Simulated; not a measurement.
# Single-point calculation of LaAl$_{2}$Ge$_{2}$

The run: single-point calculation of LaAl$_{2}$Ge$_{2}$ (P-3m1, 5 atoms in the cell). Method and program: DFT, PBE, plane waves, PAW, no spin polarisation.

The structure derives from an entry of the Crystallography Open Database.

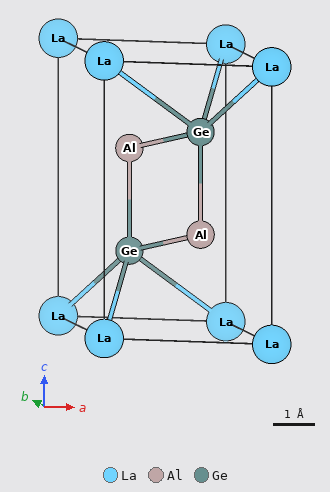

Figure 1. The input geometry (ball-and-stick view of the cell of the calculation, seen slightly off an axis). An atom can appear more than once, as a periodic image. Near neighbours in the periodic cell (some may lie outside the picture): La has 6 Ge at 3.12 Å; Al has 4 Ge at 2.57 to 2.58 Å; Ge has 4 Al at 2.57 to 2.58 Å and 3 La at 3.12 Å.

**Key numbers**

```tsv
quantity	value
outcome	converged
space group (tolerance 0.01 Å)	P-3m1 (164)
electrons treated	45
free energy	−15917.4688 eV
Fermi energy	9.640 eV
pressure	1.22 GPa
largest force (length of the vector)	0.011 eV/Å
hardware	8 threads of Arm Neoverse V1, 24 GiB of memory available, shared host
wall time	1.1 s (CPU time 7.3 s)
peak memory	0.53 GiB
```

**Notes**

Settings chosen away from the usual ones: scf.eigensolver.kind = "davidson".

**Input file**
```yaml
crystal:
  lattice:
    - [4.309111082678, 0.0, 0.0]
    - [-2.154555541339, 3.731799665329, -1.585295104049e-32]
    - [0.0, -2.987569538288e-32, 6.973634603105]
  atoms:
    - { symbol: La, position: [-1.383735385461e-34, -1.380108537286e-35, 4.118046071574e-84] }
    - { symbol: Al, position: [0.3333333333333, 0.6666666666667, 0.638873062444] }
    - { symbol: Al, position: [0.6666666666667, 0.3333333333333, 0.361126937556] }
    - { symbol: Ge, position: [0.3333333333333, 0.6666666666667, 0.2690225716071] }
    - { symbol: Ge, position: [0.6666666666667, 0.3333333333333, 0.7309774283929] }
basis:
  ecutwfc: 420
  ecutrho_ratio: 4
kpoints:
  mp_grid: { grid: [6, 6, 4] }
hamiltonian:
  xc: pbe
scf:
  occupations: { method: gaussian, width: 0.05 }
  eigensolver: { kind: davidson }
output:
  forces: true
  stress: true
```

Run as:
```bash
dft run input.yaml --threads 8 --pin off --max-ram 12288MiB --backend cpu --events-out ev --progress --plain --runs-dir out
```

**Log**
```
Engine: dft, aarch64-unknown-linux-gnu
Pseudopotentials: kind: paw
Pseudopotential: La, paw, valence charge 11, recommended cutoff 420 eV (normal), La.paw
Pseudopotential: Al, paw, valence charge 3, recommended cutoff 420 eV (normal), Al.paw
Pseudopotential: Ge, paw, valence charge 14, recommended cutoff 420 eV (normal), Ge.paw
Functional definition: PBE
  parameter kappa = 0.804
  parameter beta = 0.06672455060314922
  exchange = pbe_x(kappa = kappa, mu = beta*pi^2/3)
  correlation = pbe_c(beta = beta)
Crystal: 5 atoms, lattice volume = 112.141 Å³
Basis set: ecut = 420 eV, 2189 PW (Γ), exchange–correlation on 60×60×96 points (8 copies of the dense FFT grid, shifted against one another)
Bands: 28, of which v1, the nominal top of the filled ones, is band 23 counted from 1 (22 counted from 0)
Symmetry: 12 space group operations
Space group: P-3m1 (ITA 164), of the structure as read, at distance tolerance 4.8e-5 Å
k-points: 24 of 144
Non-local potential: La, projectors of the file, l = 0: 3, l = 1: 2, l = 2: 2, l = 3: 3
Non-local potential: Al, projectors of the file, l = 0: 2, l = 1: 2, l = 2: 1
Non-local potential: Ge, projectors of the file, l = 0: 2, l = 1: 2, l = 2: 3, l = 3: 1
PAW form: soft (Blöchl's): semilocal exchange-correlation on the pseudo side does not see the compensation charge
PAW one-centre angular grid: La, 590 points (default); XC on 64 Gauss nodes
PAW one-centre angular grid: Al, 110 points (default); XC on 64 Gauss nodes
PAW one-centre angular grid: Ge, 590 points (default); XC on 64 Gauss nodes
Initial density: superposition of atomic densities (neutral atoms: chi_scale 0, normalization atom), corrected by the library's trained network
Initial wavefunctions: pseudopotential atomic-orbital guess
Functional: x = pbe(κ = 0.804, μ = 0.2195149727645171), c = pbe(β = 0.06672455060314922)
SCF iter   1: F=—  HF=-15917.466604 eV  |F-HF|=—  |Δ(HF+E_count)|=         —  Δρ=1.79e-3  dr2=1.47e-2  ethr=1.77e-3  ⟨swp⟩=6.2  Hψ=3041  notcnv=0
preconditioner: auto → Resta (q_TF=auto, 2.343 Å⁻¹)  ε∞=7.2  [insulator: Δε(μ)=0.132 eV  Ē_g=5.825 eV  σ=0.050 eV  W_gap=0.85  n_scr=22 (ndim 8)  ℏωp=14.5 eV  f_vac=0.001  D(μ)=0.78/eV (n_scr^D=2)  ε∞_Penn≈7.2]
iter 2 solved again at ethr=2.52e-6 eV; its pass at ethr=3.27e-5 eV (dr2=1.13e-3 eV) is discarded
SCF iter   2: F=—  HF=-15917.468960 eV  |F-HF|=—  |Δ(HF+E_count)|=   2.36e-3  Δρ=8.03e-4  dr2=1.13e-3  ethr=2.52e-6  ⟨swp⟩=3.1  Hψ=3611  notcnv=0  defer=3
SCF iter   3: F=—  HF=-15917.468813 eV  |F-HF|=—  |Δ(HF+E_count)|=   1.47e-4  Δρ=4.03e-4  dr2=3.00e-4  ethr=2.51e-6  ⟨swp⟩=3.2  Hψ=1327  notcnv=0  defer=1
automatic band count: iteration 3 solves 27 bands in place of 28: the levels show a gap, and the empty bands left out lie too high to hold charge; the band table lists the bands solved (type scf.n_extra_bands for more)
SCF iter   4: F=—  HF=-15917.468812 eV  |F-HF|=—  |Δ(HF+E_count)|=   7.50e-7  Δρ=1.11e-4  dr2=1.68e-5  ethr=6.67e-7  ⟨swp⟩=4.6  Hψ=1630  notcnv=0
SCF iter   5: F=—  HF=-15917.468831 eV  |F-HF|=—  |Δ(HF+E_count)|=   1.90e-5  Δρ=6.41e-5  dr2=4.37e-6  ethr=3.73e-8  ⟨swp⟩=4.5  Hψ=1864  notcnv=0
SCF iter   6: F=—  HF=-15917.468831 eV  |F-HF|=—  |Δ(HF+E_count)|=   3.19e-7  Δρ=2.96e-5  dr2=1.66e-6  ethr=9.70e-9  ⟨swp⟩=4.8  Hψ=1912  notcnv=0
SCF iter   7: F=—  HF=-15917.468830 eV  |F-HF|=—  |Δ(HF+E_count)|=   4.78e-7  Δρ=1.11e-5  dr2=2.43e-7  ethr=3.68e-9  ⟨swp⟩=4.0  Hψ=1358  notcnv=0
SCF iter   8: F=-15917.468830 eV  HF=-15917.468830 eV  |F-HF|=4.84e-10  |Δ(HF+E_count)|=   3.12e-8  Δρ=1.57e-6  dr2=4.72e-9  ethr=5.39e-10  ⟨swp⟩=5.0  Hψ=1686  notcnv=0
SCF 1 converged in 8 iterations: F = -15917.468830 eV  dr2 = 4.72e-9
  Residual-converged pass: ⟨swp⟩=3.8  Hψ=1743  notcnv=0  max |occ|·‖R‖ = 6.6e-6 eV (tolerance 6.7e-6 eV)  dr2=5.56e-9  dr2_onsite=1.90e-10  max |Δocc| = 1.8e-10
  greatest PAW one-centre occupation: 0.998 electrons in one spin orbital (limit 2), on the Ge atom at site 4 (counted from 0), in its partial waves of l = 2
```

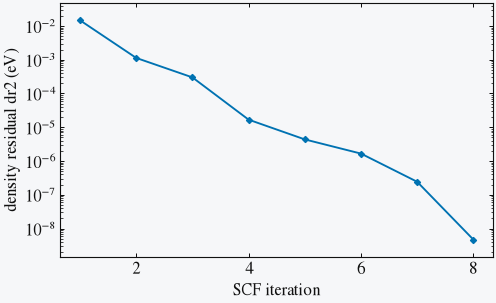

Figure 2. Convergence of the self-consistent field: density residual dr2 against the SCF iteration. The residual falls at every step.

```
SCF converged after 8 iterations
Free energy (F): -15917.468830 eV
Harris-Foulkes:  -15917.468830 eV  (|F-HF|=4.84e-10)
Internal energy: -15917.467797 eV  (E = F + TS)
E sigma→0 (E₀):  -15917.468313 eV
Entropy (-TS):   -0.001034 eV (-0.207 meV/atom)
Fermi energy:    9.639549 eV
--- Per-component energies (eV) ---
  E_band       = -295.670173
  E_kinetic    = 461.286061
  E_local      = -5589.200813  (includes V_loc(G=0)·N_el)
  E_nonlocal   = 953.080174
  E_hartree    = 2455.896705
  E_xc         = -370.740460
  E_vxc        = -335.867508  (∫ρ·V_xc dr)
  E_paw        = -10390.758340  (= ΣΔE_a)
  E_vpaw       = -696.763614  (= ΣTr[D̂ρ^β])
  E_aug_tail   = 0.000649  (compensation charges beyond the density's cutoff)
  E_ewald      = -3437.031774
  E_smearing   = -0.001034  (= −TS)
  E_closure    = -0.000000  (closes the sum)
  Σ components = -15917.468830   (vs F -15917.468830, Δ=0.00e0)
--- Forces (eV/Å), atoms counted from 1 ---
  atom   1  La    -0.00000000    -0.00000000     0.00000000
  atom   2  Al     0.00000000     0.00000000    -0.01144872
  atom   3  Al     0.00000000    -0.00000000     0.01144872
  atom   4  Ge     0.00000000     0.00000000     0.00706004
  atom   5  Ge    -0.00000000    -0.00000000    -0.00706004
  max |Σ_I F_I| component: 2.78e-17 eV/Å
--- Stress (GPa, compression-positive) ---
        1.253426       0.000000       0.000000
        0.000000       1.253426       0.000000
        0.000000       0.000000       1.156889
  P = ⅓ Tr σ = 1.2212 GPa (12.212 kbar)
```
